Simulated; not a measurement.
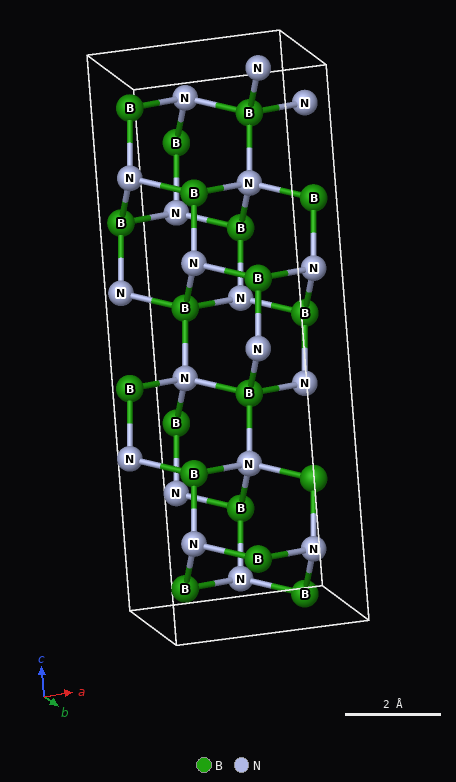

Figure 1. The structure as given in the input (ball-and-stick view of the cell 2 times as large as that of the calculation, set on its symmetry axes, seen at an oblique angle). Near neighbours in the crystal (not all of them lie inside the picture): B has 4 N at 1.57 Å; B has 3 N at 1.57 Å; N has 4 B at 1.57 Å; N has 3 B at 1.57 Å.

**Single-point calculation of BN**

The run: single-point calculation of BN (12 atoms in the cell). Method and program: DFT PBE, scalar-relativistic, plane waves, PAW, PAW set soft_1, no spin polarisation.

The structure derives from a Materials Project entry. Figures and captions count atoms from 1; the log counts them from 0 in places.

The input
```yaml
crystal:
  lattice:
    - [1.8120810294, -1.8120810294, 0.0]
    - [1.8120810294, 0.0, -1.8120810294]
    - [9.4630898202, 6.4429547712, 5.8389277614]
  atoms:
    - { symbol: B, position: [0.8240888889, -0.3078444444, 0.3958] }
    - { symbol: B, position: [0.2314962963, 0.1551185185, 0.2291333333] }
    - { symbol: B, position: [0.4166814815, 0.2291925926, 0.5624666667] }
    - { symbol: B, position: [0.6018666667, 0.3032666667, 0.8958] }
    - { symbol: B, position: [0.0092740741, -0.2337703704, 0.7291333333] }
    - { symbol: B, position: [0.6389037037, 0.6180814815, 0.0624666667] }
    - { symbol: "N", position: [0.472237037, 0.3264148148, 0.4374666667] }
    - { symbol: "N", position: [0.8796444444, 0.7893777778, 0.2708] }
    - { symbol: "N", position: [0.0648296296, -0.1365481481, 0.6041333333] }
    - { symbol: "N", position: [0.2500148148, -0.0624740741, 0.9374666667] }
    - { symbol: "N", position: [-0.3425777778, -0.5995111111, 0.7708] }
    - { symbol: "N", position: [0.2870518519, 0.2523407407, 0.1041333333] }
basis:
  ecutwfc: 520.0
kpoints:
  mp_grid: { grid: [10, 10, 2] }
hamiltonian:
  xc: pbe
  pseudopotentials: { kind: paw, paw: { folder: soft_1 } }
scf:
  occupations: { method: gaussian, width: 0.05 }
output:
  forces: true
  stress: true
  eigenvalues: true
  write_density: true
  write_potential: true
  elf: true
  volumetric_format: npy
```

Machine: 2 threads of Arm Neoverse N1, 98 GiB of memory available, shared host.

Run as:
```bash
dft run input.yaml --threads 2 --pin off --max-ram 4096MiB --backend cpu --events-out ev --progress --plain --runs-dir out
```

Output
```
Warning: crystal.symmetry: narrowed to the stabiliser of the k-point mesh — unitary ops 2 → 1; excluded 1 operation that carries a point of the 10×10×2 mesh (shift [0, 0, 0]) off the mesh (the run samples exactly the mesh kpoints.mp_grid names, as under crystal.symmetry.detect: false, and its converged state has the mesh's symmetry, not the crystal's; ε∞, the Born charges and the force constants of a linear response (`dielectric:` by the response, `phonons.method: dfpt`) are averaged over those of the crystal's operations that the state keeps within a tolerance, where `mesh_tensors`, `unaveraged_element` or `gamma_mean_max_change_ev_ang2` stands beside them; a row that `dielectric.field_direction` solves alone is averaged likewise, with nothing beside; a Γ-centred mesh of equal divisions is mapped onto itself by every operation and keeps the whole group, as does a half-shifted one under kpoints.further_shifts: images)
Engine: dft, aarch64-unknown-linux-gnu
Pseudopotentials: kind: paw
Pseudopotential: B, paw, valence charge 3, recommended cutoff 420 eV (normal), [file]
Pseudopotential: N, paw, valence charge 5, recommended cutoff 420 eV (normal), [file]
Functional definition: PBE
  parameter kappa = 0.804
  parameter beta = 0.06672455060314922
  exchange = pbe_x(kappa = kappa, mu = beta*pi^2/3)
  correlation = pbe_c(beta = beta)
Crystal: 12 atoms, lattice volume = 71.403 Å³
Basis set: ecut = 520 eV, 1927 PW (Γ), exchange–correlation on 40×40×192 points (8 copies of the dense FFT grid, shifted against one another)
Bands: 36, of which v1, the nominal top of the filled ones, is band 24 counted from 1 (23 counted from 0)
Symmetry: 1 space group operations
k-points: 104 of 200 (time reversal used)
Non-local potential: B, projectors of the file, l = 0: 2, l = 1: 2, l = 2: 1
Non-local potential: N, projectors of the file, l = 0: 2, l = 1: 2, l = 2: 1
PAW form: soft (Blöchl's): semilocal exchange-correlation on the pseudo side does not see the compensation charge
PAW one-centre angular grid: B, 110 points (default); XC on 64 Gauss nodes
PAW one-centre angular grid: N, 110 points (default); XC on 64 Gauss nodes
Initial density: superposition of atomic densities (chi_scale 0.1, normalization cell, long waves kept (reshape's long-wave potential 0.00 eV rms))
Initial wavefunctions: pseudopotential atomic-orbital guess
Functional: x = pbe(κ = 0.804, μ = 0.2195149727645171), c = pbe(β = 0.06672455060314922)
SCF iter   1: F=—  HF=-3255.544639 eV  |F-HF|=—  |Δ(HF+E_count)|=         —  Δρ=1.45e-1  dr2=1.24e1  ethr=3.10e-3  ⟨swp⟩=6.6  Hψ=16687  notcnv=0  defer=128
preconditioner: auto → none  [insulator: Δε(μ)=4.194 eV  Ē_g=17.853 eV  σ=0.050 eV  W_gap=1.00  n_scr=10 (ndim 8)  ℏωp=30.4 eV  f_vac=0.000  D(μ)=0.00/eV (n_scr^D=0)  ε∞_Penn≈3.9]
SCF iter   2: F=—  HF=-3251.794622 eV  |F-HF|=—  |Δ(HF+E_count)|=    3.75e0  Δρ=4.99e-2  dr2=1.02e0  ethr=3.10e-3  ⟨swp⟩=3.0  Hψ=8163  notcnv=0  defer=651
SCF iter   3: F=—  HF=-3251.638511 eV  |F-HF|=—  |Δ(HF+E_count)|=   1.56e-1  Δρ=1.47e-2  dr2=8.01e-2  ethr=2.13e-3  ⟨swp⟩=2.1  Hψ=3696  notcnv=0  defer=651
SCF iter   4: F=—  HF=-3251.641867 eV  |F-HF|=—  |Δ(HF+E_count)|=   3.36e-3  Δρ=1.55e-3  dr2=1.02e-3  ethr=1.67e-4  ⟨swp⟩=3.1  Hψ=6215  notcnv=0  defer=651
SCF iter   5: F=—  HF=-3251.642077 eV  |F-HF|=—  |Δ(HF+E_count)|=   2.10e-4  Δρ=4.01e-4  dr2=1.32e-4  ethr=2.13e-6  ⟨swp⟩=2.0  Hψ=5002  notcnv=0  defer=651
SCF iter   6: F=—  HF=-3251.642067 eV  |F-HF|=—  |Δ(HF+E_count)|=   9.77e-6  Δρ=7.51e-5  dr2=3.20e-6  ethr=2.74e-7  ⟨swp⟩=2.0  Hψ=4968  notcnv=0  defer=651
SCF iter   7: F=—  HF=-3251.642103 eV  |F-HF|=—  |Δ(HF+E_count)|=   3.56e-5  Δρ=2.45e-5  dr2=3.28e-7  ethr=6.66e-9  ⟨swp⟩=2.0  Hψ=5465  notcnv=0  defer=651
SCF iter   8: F=-3251.642103 eV  HF=-3251.642103 eV  |F-HF|=5.19e-9  |Δ(HF+E_count)|=   7.81e-9  Δρ=4.93e-6  dr2=1.49e-8  ethr=2.08e-10  ⟨swp⟩=18.8  Hψ=29933  notcnv=0
SCF 1 converged in 8 iterations: F = -3251.642103 eV  dr2 = 1.49e-8
  greatest PAW one-centre occupation: 0.791 electrons in one spin orbital (limit 2), on the N atom at site 11 (counted from 0), in its partial waves of l = 0
SCF converged after 8 iterations
Free energy (F): -3251.642103 eV
Harris-Foulkes:  -3251.642103 eV  (|F-HF|=5.19e-9)
Internal energy: -3251.642103 eV  (E = F + TS)
E sigma→0 (E₀):  -3251.642103 eV
Fermi energy:    12.759697 eV
--- Per-component energies (eV) ---
  E_band       = 158.943655
  E_kinetic    = 1095.986717
  E_local      = -943.783727  (includes V_loc(G=0)·N_el)
  E_nonlocal   = 253.642284
  E_hartree    = 291.292671
  E_xc         = -557.826581
  E_vxc        = -689.765376  (∫ρ·V_xc dr)
  E_paw        = -1239.500388  (= ΣΔE_a)
  E_vpaw       = -139.721695  (= ΣTr[D̂ρ^β])
  E_aug_tail   = -0.000099  (compensation charges beyond the density's cutoff)
  E_ewald      = -2151.452979
  E_smearing   = -0.000000  (= −TS)
  E_closure    = -0.000000  (closes the sum)
  Σ components = -3251.642103   (vs F -3251.642103, Δ=0.00e0)
--- Forces (eV/Å), atoms counted from 1 ---
  atom   1  B      0.09214943     0.10572012     0.09215147
  atom   2  B      0.16351819     0.17364162     0.16352118
  atom   3  B      0.09219157     0.09632527     0.09219390
  atom   4  B     -0.31390079     0.22280756    -0.31389955
  atom   5  B      0.07114858     0.11241111     0.07114875
  atom   6  B     -0.64018746     2.67292663    -0.64018653
  atom   7  N     -0.09441352    -0.09566296    -0.09441455
  atom   8  N     -0.10219384    -0.07084261    -0.10219914
  atom   9  N     -0.08757168    -0.11343155    -0.08757369
  atom  10  N      0.56326914    -2.63710138     0.56326892
  atom  11  N     -0.06098001    -0.35592697    -0.06097884
  atom  12  N      0.31697597    -0.11086281     0.31697384
  max |Σ_I F_I| component: 5.77e-6 eV/Å
--- Stress (GPa, compression-positive) ---
       -2.652439       7.945524      -3.953173
        7.945523       4.520111       7.945563
       -3.953173       7.945564      -2.652504
  P = ⅓ Tr σ = -0.2616 GPa (-2.616 kbar)
--- Band table (eV; the first three rows and the last of 104) ---
  k-point 0: bands = ["-9.1434", "-8.4547", "-8.2713", "-6.6096", "-6.4181", "-4.7917", "0.5057", "3.1950", "3.5416", "8.0173", "8.4759", "9.0343", "9.0645", "9.4161", "9.4824", "9.6973", "9.8644", "10.0869", "10.3952", "10.6242", "10.6958", "11.0595", "11.2210", "11.4964", "18.2513", "19.5890", "19.8044", "20.1304", "20.1611", "20.2014", "20.4607", "20.5914", "20.7763", "21.0244", "21.0814", "21.1866"]
  k-point 1: bands = ["-9.0881", "-8.7456", "-7.6370", "-7.4874", "-5.5613", "-5.2128", "1.1803", "1.5979", "5.5729", "5.9632", "9.0443", "9.0484", "9.3853", "9.4705", "9.6859", "9.9274", "10.1066", "10.1139", "10.2882", "10.5002", "10.8070", "10.8647", "11.1560", "11.1721", "18.2857", "19.5370", "19.7473", "20.1797", "20.3223", "20.4030", "20.4909", "20.5916", "20.7152", "20.8345", "20.9230", "21.1317"]
  k-point 2: bands = ["-8.9260", "-8.2810", "-8.0139", "-6.5167", "-6.1235", "-4.6444", "0.7431", "3.1300", "3.8962", "7.7364", "8.1052", "8.3845", "8.5282", "8.6474", "8.9636", "9.0934", "9.3667", "9.5851", "9.9170", "9.9573", "10.3094", "10.4742", "10.8946", "11.2930", "18.1716", "19.4466", "19.9324", "20.0135", "20.3713", "20.6762", "20.7779", "20.9706", "21.0939", "21.2429", "21.3519", "21.6167"]
  k-point 103: bands = ["-5.0691", "-4.7516", "-4.4349", "-4.1956", "-3.8208", "-3.3964", "0.4964", "1.3352", "1.6554", "1.9076", "2.7821", "3.1568", "5.0289", "5.5838", "6.1819", "6.5320", "6.7220", "7.1598", "7.2776", "7.4996", "8.1484", "8.5327", "8.9851", "9.4403", "15.8151", "16.8635", "17.2863", "18.0067", "19.3050", "20.2073", "20.6096", "21.2934", "21.8380", "22.2547", "22.3511", "22.6723"]
```

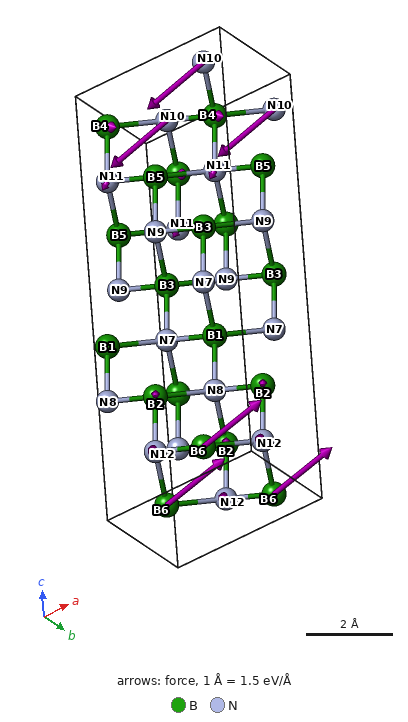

Figure 2. Forces on the atoms as pink arrows (ball-and-stick view of the cell 2 times as large as that of the calculation, set on its symmetry axes, seen at an oblique angle; atoms are numbered from 1 in the order of the input); the smallest are left out. The largest act on B6 (2.82 eV/Å); N10 (2.75 eV/Å). The geometry is not a stationary point of this energy.

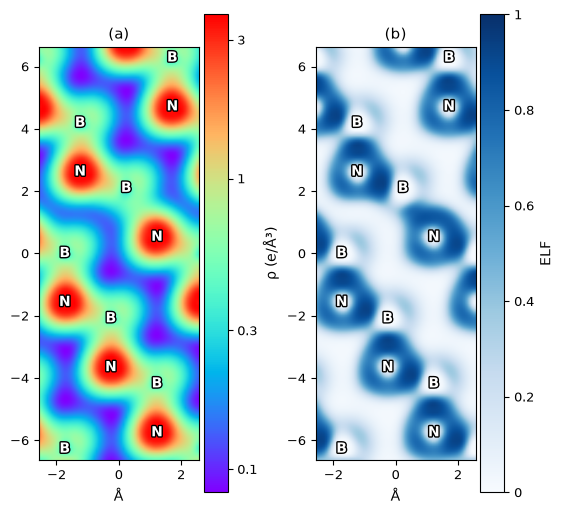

Figure 3. (a) valence charge density (pseudo); (b) ELF on the (010) plane of the conventional cell. The section cuts through B and N sites. B–N (1.57 Å): the density is about 1.4 e/Å³ at the midpoint; the ELF peaks at about 0.95 between the atoms (a polar covalent bond). Away from the nuclei the density in this plane falls to 0.08 e/Å³ at its lowest. In a PAW calculation such maps are meaningful between the atoms, not at the nuclei.

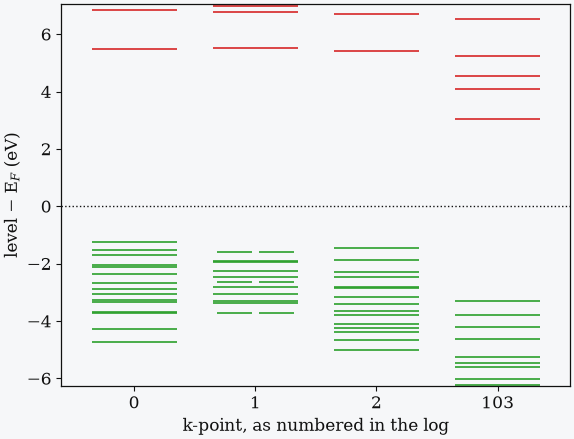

Figure 4. Kohn–Sham levels near the Fermi level (dotted) at the few k-points that the log prints; levels within 0.02 eV of each other stand side by side. Among these points the highest filled and lowest empty levels are 4.32 eV apart; the gap on the full mesh, 2.53 eV, has an edge at a point that isn't printed.

Summary

- outcome: converged
- space group (tolerance 0.01 Å): Cm (8)
- electrons treated: 48
- free energy: −3251.6421 eV
- Fermi energy: 12.760 eV
- gap on the k-point mesh: 2.53 eV
- pressure: −0.26 GPa
- largest force (length of the vector): 2.822 eV/Å
- wall time: 43 s (CPU time 85 s)
- peak memory: 0.51 GiB

Remarks

The program warns: the k-point mesh lowers the symmetry that the run can use.
